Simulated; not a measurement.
# Run report: GeSi7, single-point calculation

The run: single-point calculation of GeSi7 (8 atoms in the cell). Method and program: DFT PBEsol, scalar-relativistic, plane waves, PAW, no spin polarisation.

The structure derives from a Materials Project entry. It belongs to a series of runs on one base structure; here: states by energy: transport at constant relaxation time. Figures and captions count atoms from 1; the log counts them from 0 in places.

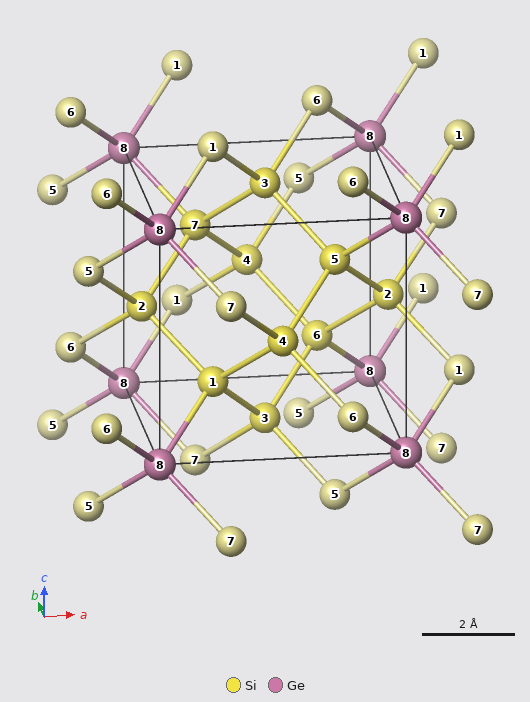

Fig. 1: The input geometry (ball-and-stick view of the cell of the calculation, seen at an oblique angle; neighbours outside the cell are drawn fainter; atoms are numbered from 1 in the order of the input). An atom can appear more than once, as a periodic image.

## The input
```yaml
crystal:
  lattice:
    - [5.4591768191, 0.0, 0.0]
    - [0.0, 5.4591768191, 0.0]
    - [0.0, 0.0, 5.4591768191]
  atoms:
    - { symbol: Si, position: [0.2525976816, 0.2525976816, 0.2525976816] }
    - { symbol: Si, position: [0.0, 0.5, 0.5] }
    - { symbol: Si, position: [0.5, 0.5, 0.0] }
    - { symbol: Si, position: [0.5, 0.0, 0.5] }
    - { symbol: Si, position: [0.7474023184, 0.2525976816, 0.7474023184] }
    - { symbol: Si, position: [0.7474023184, 0.7474023184, 0.2525976816] }
    - { symbol: Si, position: [0.2525976816, 0.7474023184, 0.7474023184] }
    - { symbol: Ge, position: [0.0, 0.0, 0.0] }
basis:
  ecutwfc: 420
kpoints:
  mp_grid: { grid: [8, 8, 8] }
hamiltonian:
  xc: pbesol
scf:
  occupations: { method: gaussian, width: 0.02 }
output:
  eigenvalues: true
  states_by_energy: {}
checkpoint:
  read: start.run
  write: ck
  compress: false
  write_wavefunctions: false
  write_every: 100000
```

Command:
```bash
dft run input.yaml --threads 4 --pin off --max-ram 12288MiB --backend cpu --events-out ev --progress --plain --runs-dir out
```

## What the program printed
```
Warning: checkpoint.read: basis.xc_grid differs: saved 2, current 1 (points along each axis for each point of the dense box; where the key is left out runs that use forces, runs that use the stress, dielectric runs by a finite field, finite-displacement phonons, runs of phonons.displacement_patterns under a GGA or a meta-GGA, phonons by method: dfpt, dielectric runs by the response, runs on support functions, runs on PAW files under a meta-GGA or a hybrid on one, runs at kind: all_electron or under a hybrid on a GGA, runs under a text's formulas of a gradient, and runs on PAW files that evaluate rPW86 or Becke's exchange or LYP's correlation can take a finer level, which can go by the root key accuracy; a number is taken as typed: the saved number, typed, holds this deck to the state's level, where the deck is accepted there); the SCF iterates at this deck's level from the saved density; a trajectory continued from that state goes on on another energy surface; basis.xc_grid: 2, typed and accepted, keeps it on the saved one
Engine: dft, x86_64-unknown-linux-gnu
Pseudopotentials: kind: paw
Pseudopotential: Si, paw, valence charge 4, recommended cutoff 420 eV (normal), Si.paw
Pseudopotential: Ge, paw, valence charge 14, recommended cutoff 420 eV (normal), Ge.paw
Functional definition: PBEsol
  exchange = pbesol_x
  correlation = pbesol_c
Crystal: 8 atoms, lattice volume = 162.698 Å³
Basis set: ecut = 420 eV, 3191 PW (Γ)
Bands: 29, of which v1, the nominal top of the filled ones, is band 21 counted from 1 (20 counted from 0)
Symmetry: 24 space group operations
Space group: P-43m (ITA 215), of the structure as read, at distance tolerance 5.5e-5 Å
k-points: 35 of 512 (time reversal used)
Non-local potential: Si, projectors of the file, l = 0: 2, l = 1: 2, l = 2: 2
Non-local potential: Ge, projectors of the file, l = 0: 2, l = 1: 2, l = 2: 3, l = 3: 1
PAW form: soft (Blöchl's): semilocal exchange-correlation on the pseudo side does not see the compensation charge
PAW frozen core: Si, regenerated for the run's functional, and the local potential with it (the file was generated under x = pbe(κ = 0.804, μ = 0.2195149727645171), c = pbe(β = 0.06672455060314922))
PAW frozen core: Ge, regenerated for the run's functional, and the local potential with it (the file was generated under x = pbe(κ = 0.804, μ = 0.2195149727645171), c = pbe(β = 0.06672455060314922))
PAW one-centre angular grid: Si, 110 points (default); XC on 64 Gauss nodes
PAW one-centre angular grid: Ge, 590 points (default); XC on 64 Gauss nodes
Initial density: read from a saved state, or passed on in memory by an earlier SCF of this step, an earlier step, the calling program or the single point that the run made first
Initial wavefunctions: pseudopotential atomic-orbital guess
Functional: x = pbesol(κ = 0.804, μ = 0.12345679012345678), c = pbesol(β = 0.046)
iter 1 solved again at ethr=1.67e-7 eV; its pass at ethr=3.10e-3 eV (dr2=7.02e-5 eV) is discarded
SCF iter   1: F=—  HF=-8603.906475 eV  |F-HF|=—  |Δ(HF+E_count)|=         —  Δρ=9.91e-7  dr2=4.99e-10  ethr=1.67e-7  ⟨swp⟩=3.1  Hψ=7886  notcnv=0
eigensolver tolerance schedule: the retry pair's looser diagonalisation over-reported the residual by 140819.79 of it (diagonalisation noise at an unbounded share of the residual, at the tolerance the schedule requests for it); recorded, not acted on — ethr = c·dr2/N_el stays at c = 1.0e-1
preconditioner: auto → Resta (q_TF=auto, 2.177 Å⁻¹)  ε∞=5.3  [insulator: Δε(μ)=0.279 eV  Ē_g=7.897 eV  σ=0.020 eV  W_gap=1.00  n_scr=26 (ndim 8)  ℏωp=16.5 eV  f_vac=0.000  D(μ)=0.00/eV (n_scr^D=0)  ε∞_Penn≈5.3]
SCF iter   2: F=-8603.906475 eV  HF=-8603.906475 eV  |F-HF|=1.71e-10  |Δ(HF+E_count)|=   1.01e-7  Δρ=4.85e-7  dr2=2.20e-10  ethr=1.19e-12  ⟨swp⟩=6.4  Hψ=4030  notcnv=0
SCF 1 converged in 2 iterations: F = -8603.906475 eV  dr2 = 2.20e-10
  greatest PAW one-centre occupation: 0.998 electrons in one spin orbital (limit 2), on the Ge atom at site 7 (counted from 0), in its partial waves of l = 2
NSCF: frozen V_eff on 8 k-points
SCF converged after 2 iterations
Free energy (F): -8603.906475 eV
Harris-Foulkes:  -8603.906475 eV  (|F-HF|=1.71e-10)
Internal energy: -8603.906475 eV  (E = F + TS)
E sigma→0 (E₀):  -8603.906475 eV
Fermi energy:    6.629729 eV
--- Per-component energies (eV) ---
  E_band       = -133.679017
  E_kinetic    = 393.448401
  E_local      = -3218.247075  (includes V_loc(G=0)·N_el)
  E_nonlocal   = 602.947457
  E_hartree    = 1406.161996
  E_xc         = -457.692186
  E_vxc        = -392.532985  (∫ρ·V_xc dr)
  E_paw        = -5472.195874  (= ΣΔE_a)
  E_vpaw       = -331.618948  (= ΣTr[D̂ρ^β])
  E_aug_tail   = 0.000324  (compensation charges beyond the density's cutoff)
  E_ewald      = -1859.468380
  E_core_change = 1.138861  (= ΣΔE_core)
  E_smearing   = -0.000000  (= −TS)
  E_closure    = -0.000000  (closes the sum)
  Σ components = -8603.906475   (vs F -8603.906475, Δ=0.00e0)
--- Band table (eV; the first three rows and the last of 35) ---
  k-point 0: bands = ["-17.6640", "-17.6640", "-17.6640", "-17.6383", "-17.6383", "-5.6101", "-1.9481", "-1.3839", "-1.3839", "-1.3603", "-1.3603", "-1.3603", "3.5706", "3.5706", "3.5706", "3.6178", "3.6178", "3.6178", "6.4895", "6.4895", "6.4895", "6.7684", "7.1560", "7.1560", "7.1560", "7.2186", "7.2186", "9.0251", "9.0251"]
  k-point 1: bands = ["-17.6640", "-17.6640", "-17.6640", "-17.6383", "-17.6383", "-5.5426", "-2.4484", "-1.7086", "-1.3633", "-1.3374", "-1.3374", "-0.4339", "3.3957", "3.4020", "3.4020", "3.4152", "3.6587", "3.6587", "6.0244", "6.2275", "6.2275", "6.9040", "7.2696", "7.5083", "7.5083", "7.5319", "7.5656", "8.8544", "9.3804"]
  k-point 2: bands = ["-17.6641", "-17.6641", "-17.6640", "-17.6383", "-17.6382", "-5.3409", "-3.2349", "-1.6818", "-1.3114", "-1.2795", "-1.2795", "0.6171", "3.0187", "3.0201", "3.0201", "3.0392", "3.8436", "3.8436", "5.0668", "5.6757", "5.6757", "6.9880", "7.8778", "8.2882", "8.4079", "8.4079", "8.4447", "8.4777", "10.1851"]
  k-point 34: bands = ["-17.6642", "-17.6642", "-17.6642", "-17.6381", "-17.6381", "-3.6325", "-3.1740", "-3.1740", "-3.1740", "-0.7906", "-0.5071", "-0.5071", "-0.5071", "5.1606", "5.1606", "5.2130", "5.2130", "5.2130", "5.3905", "5.3905", "5.3905", "7.4543", "7.9080", "7.9080", "7.9080", "9.6711", "9.6711", "9.6711", "9.8393"]
```

## Results in brief

```csv
quantity,value
outcome,converged
space group (tolerance 0.01 Å),P-43m (215)
electrons treated,42
free energy,−8603.9065 eV
Fermi energy,6.630 eV
gap on the k-point mesh,0.28 eV
hardware,"4 threads of Intel Xeon (Granite Rapids), 32 GiB of memory available, shared host"
wall time,31 s (CPU time 2 min)
peak memory,1.1 GiB
```
